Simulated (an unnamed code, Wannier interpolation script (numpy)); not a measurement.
# Strain and the Hall conductivities of ZrH

How sensitive is the Hall response of ZrH to the lattice?

Program: the unnamed code. Level of theory: LDA, plane waves, spinors with spin–orbit coupling; Wannier interpolation. Results are calculated unless marked as measured.

## Step 1: The starting structure

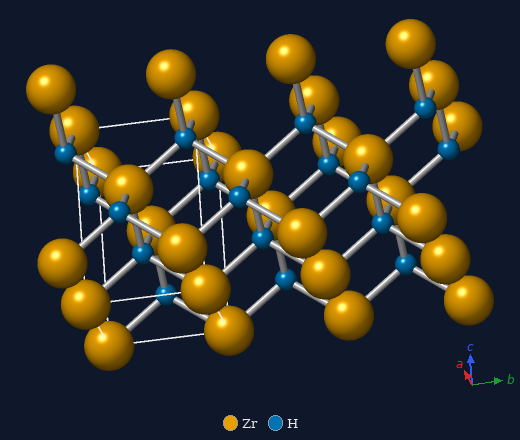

The cell as given, from a free direction (zirconium orange, hydrogen blue). 2×3×1 cells are drawn. This picture shows the conventional cell, with its axes. Some periodic images of atoms are drawn too.

The cell is taken from the Materials Project. The cell comes from a database of computed structures and need not be a phase that has been made.

## Step 2: The state with spin–orbit coupling, the unnamed code

Without spin–orbit coupling the spin Hall conductivity of a non-magnetic crystal vanishes, so the run uses two-component states. It also sets the energy scale for the windows of the Wannier step. A path through the zone is solved too, as a test for the model.

Contents of input.yaml:

```yaml
crystal:
  lattice:
    - [-1.643908, 1.643908, 2.504399]
    - [1.643908, -1.643908, 2.504399]
    - [1.643908, 1.643908, -2.504399]
  atoms:
    - { symbol: Zr, position: [0.0, 0.0, 0.0] }
    - { symbol: H, position: [0.75, 0.25, 0.5] }
kpoints:
  mp_grid: { grid: [9, 9, 9] }
  band_path:
    path:
      - [0.0, 0.0, 0.0]
      - [0.0, 0.0, 0.5]
      - [0.25, 0.25, 0.25]
      - [0.0, 0.5, 0.0]
      - [0.0, 0.0, 0.0]
      - [0.5, 0.5, -0.5]
    npoints: 15
scf:
  occupations: { method: fermi_dirac, width: 0.05 }
  n_extra_bands: 17
  max_iter: 120
hamiltonian:
  xc: lda
magnetization:
  noncollinear: true
  spin_orbit: true
output:
  write_bands: true
  eigenvalues: true
checkpoint:
  write: ck
```

On the command line:

```bash
dft run input.yaml --threads 4 --pin off --max-ram 9216MiB --backend cpu --events-out ev --progress --plain --runs-dir out
```

Numbers of over 12 decimals in the logs are rounded to 6 here.

Log:

```text
scf.n_extra_bands = 17 over 13 filled bands (N_el = 13.0): the run solves 30 bands
Engine: dft, x86_64-unknown-linux-gnu
Pseudopotentials: kind: paw_fr
Pseudopotential: Zr, paw_fr, valence charge 12, recommended cutoff 420 eV (normal), Zr.paw#standard-fr
Pseudopotential: H, paw_fr, valence charge 1, recommended cutoff 420 eV (normal), H.paw#standard-fr
Functional definition: SPW92
[...]
k-point 0: bands = [... 9 lower, 4.0280, 11.9484, 11.9484, 12.5527, 12.5527, 12.6065, 12.6065, 14.0760, ... 13 higher]
  k-point 1: bands = [... 9 lower, 4.3999, 11.5857, 11.5898, 12.2586, 12.2602, 12.7728, 12.7758, 14.1167, ... 13 higher]
  k-point 2: bands = [... 9 lower, 5.3089, 10.3211, 10.3222, 13.0740, 13.0786, 13.1930, 13.2059, 13.3890, ... 13 higher]
  k-point 74: bands = [... 9 lower, 6.6149, 9.3160, 9.3169, 11.7232, 11.7452, 15.7314, 15.7483, 16.2483, ... 13 higher]
[key lines of the parts left out:]
SCF converged after 6 iterations
Magnetization: |M| = 0.0000 μB,  M = (+0.0000, +0.0000, +0.0000) μB
Free energy (F): -4094.647669 eV
Fermi energy:    11.802047 eV
```

The job ended after 4.8 s (4 threads of Intel Xeon Platinum 8488C (Sapphire Rapids), shared host; peak memory 0.52 GiB; 14 s of CPU time).

This step gave:

```
Fermi energy : 11.80 eV
```

The run, held to time reversal, converged; its Fermi energy lies at 11.80 eV on this program's zero.

## Step 3: Overlaps and projections

The dense sums are done on a tight-binding model made from this coarse mesh. The frozen window covers the Fermi energy, where the model has to be best; the outer window reaches high to give the trial orbitals states to project on.

Trial orbitals: Zr 5s, Zr 5p, Zr 4d and H 1s (20 spinor functions). The windows are counted from the Fermi energy of the run before: outer to 43.8 eV above it, frozen to 3.0 eV.

input.yaml, the sections that differ from step 2:

```yaml
kpoints:
  mp_grid: { grid: [9, 9, 9] }
checkpoint:
  read: ck
output:
  wannier:
    kmesh: [6, 6, 6]
    projections:
      - { species: Zr, l: s, shell: 5 }
      - { species: Zr, l: p, shell: 5 }
      - { species: Zr, l: d, shell: 4 }
      - { species: H, l: s, shell: 1 }
    seedname: w
    disentanglement: { window: [3.88, 55.61], frozen_window: [3.88, 14.8] }
# crystal, scf, hamiltonian, magnetization: as in step 2
```

Log:

```text
Zr: the file doesn't list 5p, so it is added from the neutral free atom; the dataset's partial waves leave at most 3.6e-4 of an orbital's norm unspanned inside its sphere
[...]
Crystal: 2 atoms, lattice volume = 27.072 Å³
Basis set: ecut = 420 eV, 549 PW (Γ)
Bands: 30, of which v1, the nominal top of the filled ones, is band 13 counted from 1 (12 counted from 0)
[...]
k-point 0: bands = [... 9 lower, 4.0280, 11.9484, 11.9484, 12.5527, 12.5527, 12.6065, 12.6065, 14.0761, ... 13 higher]
  k-point 1: bands = [... 9 lower, 4.3999, 11.5857, 11.5898, 12.2587, 12.2602, 12.7728, 12.7758, 14.1167, ... 13 higher]
  k-point 2: bands = [... 9 lower, 5.3089, 10.3211, 10.3222, 13.0740, 13.0787, 13.1931, 13.2059, 13.3890, ... 13 higher]
  k-point 74: bands = [... 9 lower, 6.6149, 9.3160, 9.3169, 11.7233, 11.7453, 15.7315, 15.7484, 16.2484, ... 13 higher]
[key lines of the parts left out:]
SCF converged after 2 iterations
Magnetization: |M| = 0.0000 μB,  M = (+0.0000, +0.0000, +0.0000) μB
Free energy (F): -4094.647669 eV
Fermi energy:    11.802082 eV
```

It took 14 s on 4 threads; peak memory 0.89 GiB.

The run wrote the overlaps, projections and energies for the next step.

## Step 4: Sums over the zone

Now the model is summed over the zone. Several meshes show the convergence; the finer ones use the symmetry of the state to skip equivalent points.

A script picks the subspace from the projections, lowers the spread by a short descent, and takes spin and orbital operators from the orthonormalised projections. Pairs of states closer than 0.02 eV are damped in the spin and orbital sums (the key broadening serves the optics alone). Meshes are rounded to multiples of the Wannier mesh, and the results are averaged over the point group, which imposes its zeros and equalities. The tops of the windows are set anew from the energies on the Wannier mesh. The key l_leaves_out drops the listed p shells from the orbital operator. 

Contents of berry.in:

```
seed = w
model = projections
fermi_energy = 11.80205
temperature = 300
threads = 4
electrons = 5
meshes = 30 30 30  66 66 66  96 96 96
reduce_mesh = true
outer_window = 3.88 55.04
frozen_window = 3.88 14.80
subspace_iterations = 15
spread_steps = 150
start = atomic
l_leaves_out = 2  # p shells of the metals
broadening = 0.1
plane = -0.5 -0.5 -0.0  1 0 0  0 1 0
plane_points = 61
node_window = 0.2
node_mesh = 14
bands_file = bands.tsv
path = 0 0 0  0 -0 0.5  0.25 0.25 0.25  0 0.5 -0  0 0 0  0.5 0.5 -0.5
check_window = 1.5
```

On the command line:

```bash
python berry.py berry.in
```

Log:

```text
Wannier interpolation of Berry-phase quantities

 bands 66, functions 20, k-points 216 (6 6 6), neighbours 10
 states in the outer window: 50 to 57; frozen: 6 to 12
 subspace: Omega_I = 19.5390 A^2 after 15 iterations; least singular value of the projections 8.28e-02; spread descent 150 steps; share on the trial orbitals 0.9825
 total spread 24.5388 A^2
   n      centre (A)                     spread (A^2)
   1   -0.1409    0.0324    0.8660     1.2800
   2    0.0771    0.0625    0.8353     1.2903
   3    0.0212    0.2743   -0.7975     1.2900
   4   -0.0519    0.3016   -0.7413     1.3003
   5    0.6399    0.5287    0.1501     1.2897
   6   -0.6213    0.5658    0.1212     1.2816
[...]
sums are averaged over 16 operations of the point group (8 with time reversal)
 Fermi level of the model for 5 electrons at 300 K: 11.7806 eV (-21 meV from the typed one)

 bands on the path within 1.5 eV of the Fermi level: miss against the run's own, r.m.s. 7.5 meV, largest 40 meV (611 levels)
 model ready after 29 s

 anomalous Hall conductivity at the Fermi level (S/cm)
   mesh            T = 0: yz          zx          xy    |  T: yz          zx          xy       seconds   points summed
   30   30   30          0.0         0.0         0.0  |         0.0         0.0         0.0       7.3     27000
   66   66   66          0.0         0.0         0.0  |         0.0         0.0         0.0       5.9     27216
   96   96   96          0.0         0.0         0.0  |         0.0         0.0         0.0      18.4     75384
 mesh 30 30 30: spin Hall z:xy x:yz y:zx     -73.7    -125.1    -109.3; orbital    3032.3    2185.3    2941.7; Nernst   0.000   0.000   0.000
 mesh 66 66 66: spin Hall z:xy x:yz y:zx     -77.2    -121.2    -102.9; orbital    3033.1    2185.7    2942.1; Nernst   0.000   0.000   0.000
 mesh 96 96 96: spin Hall z:xy x:yz y:zx     -77.5    -120.9    -101.9; orbital    3033.1    2185.6    2941.9; Nernst   0.000   0.000   0.000
 largest part removed by the averaging on the shifted mesh 30 30 30 (noise of model and mesh): ahc 5, shc 8, ohc 9

 at the Fermi level, T = 300 K: states below 5.000, density of states 1.528 /eV a cell
[...]
plasma energies xx yy zz (eV):    4.023    4.023    5.315
[...]
spin Hall conductivity ((hbar/e) S/cm); rows current, columns field
   x         0.0        0.0        0.0
             0.0        0.0     -120.9
             0.0      101.9        0.0
   y         0.0        0.0      120.9
             0.0        0.0        0.0
          -101.9        0.0        0.0
   z         0.0      -77.5        0.0
            77.5        0.0        0.0
             0.0        0.0        0.0
 orbital (atom-centred) Hall conductivity ((hbar/e) S/cm); rows current, columns field
   x         0.0        0.0        0.0
             0.0        0.0     2185.6
             0.0    -2941.9        0.0
   y         0.0        0.0    -2185.6
             0.0        0.0        0.0
          2941.9        0.0        0.0
   z         0.0     3033.1        0.0
         -3033.1        0.0        0.0
             0.0        0.0        0.0
 Berry curvature dipole D_ab:   0.0000  -0.0373   0.0000  -0.0373   0.0000   0.0000   0.0000   0.0000   0.0000

[...]
curvature map on 61 x 61 points: largest |Omega| x y z (A^2)       10.8       11.6        8.0

 touching points of neighbouring bands within 0.2 eV: 6 found (1 s; the search isn't exhaustive)
    k (fractional)              lower band  E-EF (eV)  Chern number
   0.0162   0.0129  -0.0143        3       0.153 line or unresolved
   0.4986   0.0549  -0.0185        5       0.199 line or unresolved
  -0.3333  -0.3333   0.3333        5      -0.056 line or unresolved
   0.3333   0.3333  -0.3333        5      -0.056 line or unresolved
  -0.5000  -0.5000   0.5000        5       0.077 line or unresolved
  -0.4162  -0.4353   0.4299        5      -0.012 line or unresolved

 done after 64 s
```

Wall time 64 s (4 threads); peak memory 0.73 GiB.

Counting electrons on the dense mesh moves the Fermi energy by -21 meV from the typed one; the mesh and smearing of the self-consistent run and the miss of the model all enter. All sums of the script use the moved value.

The model follows the run's bands within 1.5 eV of the Fermi energy to 7.5 meV r.m.s. and 40 meV at worst, inside the 50 and 400 meV that were set as limits.

On the meshes from coarse to fine the spin Hall component z:xy at 300 K reads -74, -77 and -78 (hbar/e) S/cm. The last step changes it by under 1 %, so at the Fermi energy the sum has settled for this model.

T = 300 K, mesh [96, 96, 96]. The spin Hall conductivity by shift of the Fermi energy, zero at the neutral filling; values in (hbar/e) S/cm:

```csv
shift of the Fermi energy (eV),z:xy,x:yz,y:zx
-1.50,71.9,80.5,39.5
-1.25,89.4,107,52.8
-1.00,74.3,104,29.9
-0.75,87.1,108,46.6
-0.50,-92.9,-50.2,22.7
-0.25,-144,-108,-105
0.00,-77.5,-121,-102
0.25,-96.8,-198,-199
0.50,-375,-357,-363
0.75,-583,-413,-455
1.00,-499,-551,-610
1.25,-387,-172,-223
1.50,-28.5,-71.8,-129
```

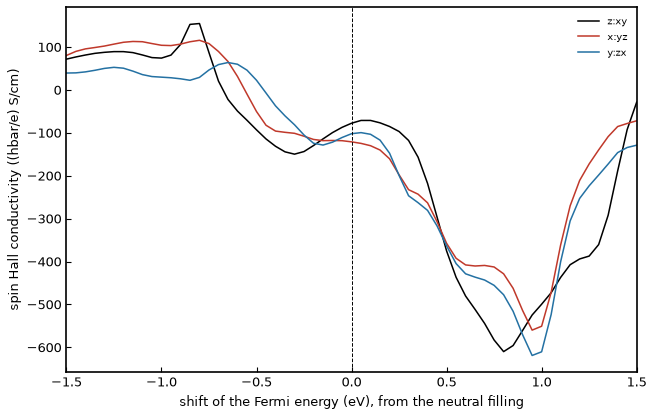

Spin Hall conductivity, plotted against shift of the Fermi energy.

## Step 5: The state with spin–orbit coupling, the unnamed code

The cell is changed (volume strain +0.060, counted from the unstrained cell), and the chain is run anew.

The cell differs from the one that the last finished run ended in (a 3.417 → 3.484 Å, b 3.417 → 3.484 Å, c 3.417 → 3.484 Å).

input.yaml, the sections that differ from step 3:

```yaml
crystal:
  lattice:
    - [-1.67614968, 1.67614968, 2.55351733]
    - [1.67614968, -1.67614968, 2.55351733]
    - [1.67614968, 1.67614968, -2.55351733]
  atoms:
    - { symbol: Zr, position: [0.0, 0.0, 0.0] }
    - { symbol: H, position: [0.75, 0.25, 0.5] }
kpoints:
  mp_grid: { grid: [9, 9, 9] }
  band_path:
    path:
      - [0.0, 0.0, 0.0]
      - [0.0, 0.0, 0.5]
      - [0.25, 0.25, 0.25]
      - [0.0, 0.5, 0.0]
      - [0.0, 0.0, 0.0]
      - [0.5, 0.5, -0.5]
    npoints: 15
output:
  write_bands: true
  eigenvalues: true
checkpoint:
  write: ck
# scf, hamiltonian, magnetization: as in step 3
```

On the command line:

```bash
dft run input.yaml --threads 4 --pin off --max-ram 9216MiB --backend cpu --events-out ev --progress --plain --runs-dir out
```

Log:

```text
[...]
Crystal: 2 atoms, lattice volume = 28.696 Å³
Basis set: ecut = 420 eV, 549 PW (Γ)
Bands: 30, of which v1, the nominal top of the filled ones, is band 13 counted from 1 (12 counted from 0)
Symmetry: 8 space group operations + 8 with time reversal
[...]
k-points: 75 of 729 (time reversal used)
Projection manifold: j_resolved (fully-relativistic pseudo-atomic orbitals)
[...]
k-point 0: bands = [... 9 lower, 3.4116, 11.1376, 11.1376, 11.7044, 11.7044, 11.7584, 11.7584, 13.1144, ... 13 higher]
  k-point 1: bands = [... 9 lower, 3.7603, 10.8059, 10.8101, 11.4236, 11.4253, 11.9105, 11.9136, 13.1540, ... 13 higher]
  k-point 2: bands = [... 9 lower, 4.6267, 9.6067, 9.6079, 12.1916, 12.1975, 12.2991, 12.3097, 12.4837, ... 13 higher]
  k-point 74: bands = [... 9 lower, 5.9407, 8.6573, 8.6579, 10.8632, 10.8829, 14.6409, 14.6580, 15.1039, ... 13 higher]
[key lines of the parts left out:]
SCF converged after 6 iterations
Magnetization: |M| = 0.0000 μB,  M = (+0.0000, +0.0000, +0.0000) μB
Free energy (F): -4094.551775 eV
Fermi energy:    10.993095 eV
```

Run time: 3.6 s. Hardware: 4 threads; peak memory 0.53 GiB.

Numbers from this step:

* Fermi energy: 10.99 eV

The run, held to time reversal, converged; its Fermi energy lies at 10.99 eV on this program's zero.

## Step 6: The Wannier set

The Wannier step is made anew for this run.

Trial orbitals: Zr 5s, Zr 5p, Zr 4d and H 1s (20 spinor functions). The windows are counted from the Fermi energy of the run before: outer to 42.1 eV above it, frozen to 3.0 eV.

input.yaml, the sections that differ from step 5:

```yaml
kpoints:
  mp_grid: { grid: [9, 9, 9] }
checkpoint:
  read: ck
output:
  wannier:
    kmesh: [6, 6, 6]
    projections:
      - { species: Zr, l: s, shell: 5 }
      - { species: Zr, l: p, shell: 5 }
      - { species: Zr, l: d, shell: 4 }
      - { species: H, l: s, shell: 1 }
    seedname: w
    disentanglement: { window: [3.26, 53.13], frozen_window: [3.26, 13.99] }
# crystal, scf, hamiltonian, magnetization: as in step 5
```

Log:

```text
[...]
Crystal: 2 atoms, lattice volume = 28.696 Å³
Basis set: ecut = 420 eV, 549 PW (Γ)
Bands: 30, of which v1, the nominal top of the filled ones, is band 13 counted from 1 (12 counted from 0)
Symmetry: 8 space group operations + 8 with time reversal
[...]
k-points: 75 of 729 (time reversal used)
Projection manifold: j_resolved (fully-relativistic pseudo-atomic orbitals)
[...]
k-point 0: bands = [... 9 lower, 3.4116, 11.1376, 11.1376, 11.7044, 11.7044, 11.7584, 11.7584, 13.1144, ... 13 higher]
  k-point 1: bands = [... 9 lower, 3.7603, 10.8059, 10.8102, 11.4237, 11.4253, 11.9106, 11.9136, 13.1541, ... 13 higher]
  k-point 2: bands = [... 9 lower, 4.6267, 9.6067, 9.6079, 12.1917, 12.1976, 12.2992, 12.3098, 12.4837, ... 13 higher]
  k-point 74: bands = [... 9 lower, 5.9408, 8.6573, 8.6579, 10.8632, 10.8829, 14.6410, 14.6581, 15.1040, ... 13 higher]
[key lines of the parts left out:]
SCF converged after 2 iterations
Magnetization: |M| = 0.0000 μB,  M = (+0.0000, +0.0000, +0.0000) μB
Free energy (F): -4094.551775 eV
Fermi energy:    10.993129 eV
```

The job ended after 14 s (4 threads; peak memory 0.9 GiB; 37 s of CPU time).

The run wrote the overlaps, projections and energies for the next step.

## Step 7: Berry-phase sums

The script again builds its own model from the overlaps and sums it.

Contents of berry.in:

```
seed = w
model = projections
fermi_energy = 10.99310
temperature = 300
threads = 4
electrons = 5
meshes = 30 30 30  66 66 66  96 96 96
reduce_mesh = true
outer_window = 3.26 52.72
frozen_window = 3.26 13.99
subspace_iterations = 15
spread_steps = 150
start = atomic
broadening = 0.2
plane = -0.5 -0.5 -0.0  1 0 0  0 1 0
plane_points = 61
node_window = 0.2
node_mesh = 14
bands_file = bands.tsv
path = 0 0 0  0 -0 0.5  0.25 0.25 0.25  -0 0.5 0  0 0 0  0.5 0.5 -0.5
check_window = 1.5
```

On the command line:

```bash
python berry.py berry.in
```

Log:

```text
Wannier interpolation of Berry-phase quantities

 bands 66, functions 20, k-points 216 (6 6 6), neighbours 10
 states in the outer window: 50 to 57; frozen: 6 to 12
 subspace: Omega_I = 19.8551 A^2 after 15 iterations; least singular value of the projections 9.12e-02; spread descent 150 steps; share on the trial orbitals 0.9829
 total spread 24.9258 A^2
   n      centre (A)                     spread (A^2)
   1    0.5458    0.4032    0.3501     1.3524
   2    0.4889    0.2292    0.2757     1.3946
   3    0.1773    0.5039   -0.5053     1.3518
   4   -0.6029   -0.6155   -0.0354     1.3055
   5   -0.1336    0.0033    0.8457     1.3176
   6   -0.3087    0.0388    0.7922     1.3263
[...]
sums are averaged over 16 operations of the point group (8 with time reversal)
 Fermi level of the model for 5 electrons at 300 K: 10.9755 eV (-18 meV from the typed one)

 bands on the path within 1.5 eV of the Fermi level: miss against the run's own, r.m.s. 4.9 meV, largest 27 meV (634 levels)
 model ready after 34 s

 anomalous Hall conductivity at the Fermi level (S/cm)
   mesh            T = 0: yz          zx          xy    |  T: yz          zx          xy       seconds   points summed
   30   30   30          0.0         0.0         0.0  |         0.0         0.0         0.0       7.5     27000
   66   66   66          0.0         0.0         0.0  |         0.0         0.0         0.0       7.3     27216
   96   96   96          0.0         0.0         0.0  |         0.0         0.0         0.0      16.6     75384
 mesh 30 30 30: spin Hall z:xy x:yz y:zx     -62.8    -121.4    -106.0; orbital    2987.9    2219.1    2990.1; Nernst   0.000   0.000   0.000
 mesh 66 66 66: spin Hall z:xy x:yz y:zx     -55.5    -128.5     -98.7; orbital    2987.3    2217.5    2990.0; Nernst   0.000   0.000   0.000
 mesh 96 96 96: spin Hall z:xy x:yz y:zx     -55.2    -129.1     -99.1; orbital    2987.4    2217.5    2990.0; Nernst   0.000   0.000   0.000
 largest part removed by the averaging on the shifted mesh 30 30 30 (noise of model and mesh): ahc 2, shc 12, ohc 3

 at the Fermi level, T = 300 K: states below 5.000, density of states 1.551 /eV a cell
[...]
plasma energies xx yy zz (eV):    3.803    3.803    5.028
[...]
spin Hall conductivity ((hbar/e) S/cm); rows current, columns field
   x         0.0        0.0        0.0
             0.0        0.0     -129.1
             0.0       99.1        0.0
   y         0.0        0.0      129.1
             0.0        0.0        0.0
           -99.1        0.0        0.0
   z         0.0      -55.2        0.0
            55.2        0.0        0.0
             0.0        0.0        0.0
 orbital (atom-centred) Hall conductivity ((hbar/e) S/cm); rows current, columns field
   x         0.0        0.0        0.0
             0.0        0.0     2217.5
             0.0    -2990.0        0.0
   y         0.0        0.0    -2217.5
             0.0        0.0        0.0
          2990.0        0.0        0.0
   z         0.0     2987.4        0.0
         -2987.4        0.0        0.0
             0.0        0.0        0.0
 Berry curvature dipole D_ab:   0.0000  -0.0357   0.0000  -0.0357   0.0000   0.0000   0.0000   0.0000   0.0000

[...]
curvature map on 61 x 61 points: largest |Omega| x y z (A^2)       33.6       72.5       22.5

 touching points of neighbouring bands within 0.2 eV: 9 found (1 s; the search isn't exhaustive)
    k (fractional)              lower band  E-EF (eV)  Chern number
  -0.0008  -0.0033   0.0051        3       0.162 line or unresolved
   0.2762  -0.0919   0.1598        5       0.183 line or unresolved
   0.4298  -0.0532   0.0565        5       0.184 line or unresolved
   0.4305  -0.0364  -0.4712        5       0.170 line or unresolved
   0.5000   0.5000  -0.5000        5      -0.001 line or unresolved
  -0.3461  -0.3429   0.3466        5      -0.084 line or unresolved
  -0.3333  -0.3333   0.3333        5      -0.059 line or unresolved
   0.3333   0.3333  -0.3333        5      -0.059 line or unresolved
  -0.1986  -0.1672   0.4641        5       0.023 line or unresolved

 done after 69 s
```

Wall time 70 s (4 threads); peak memory 0.73 GiB.

The model follows the run's bands within 1.5 eV of the Fermi energy to 4.9 meV r.m.s. and 27 meV at worst, inside the 50 and 400 meV that were set as limits.

On the meshes from coarse to fine the spin Hall component z:xy at 300 K reads -63, -56 and -55 (hbar/e) S/cm. The last step changes it by under 1 %.

(Part 1 of 2 ends here.)

[Logs and program files are shortened in this print: banners, set-up blocks, solver, clock and traceback lines can be left out without a mark of their own.]

[Logs are printed without paths, hosts, clocks, repeated set-up lines and the standing remarks that a program may print on its own settings, such as how far it seeks lower states.]

[Hosts, paths, dates, database ids (printed as entryN), source tags and the programs' standing remarks are cut or masked in the printed files.]

[Where a cell is said to come from a database of computed structures, the database is the Materials Project.]

[Lattice constants of own cells that a recipe calls measured were typed without a cited source.]
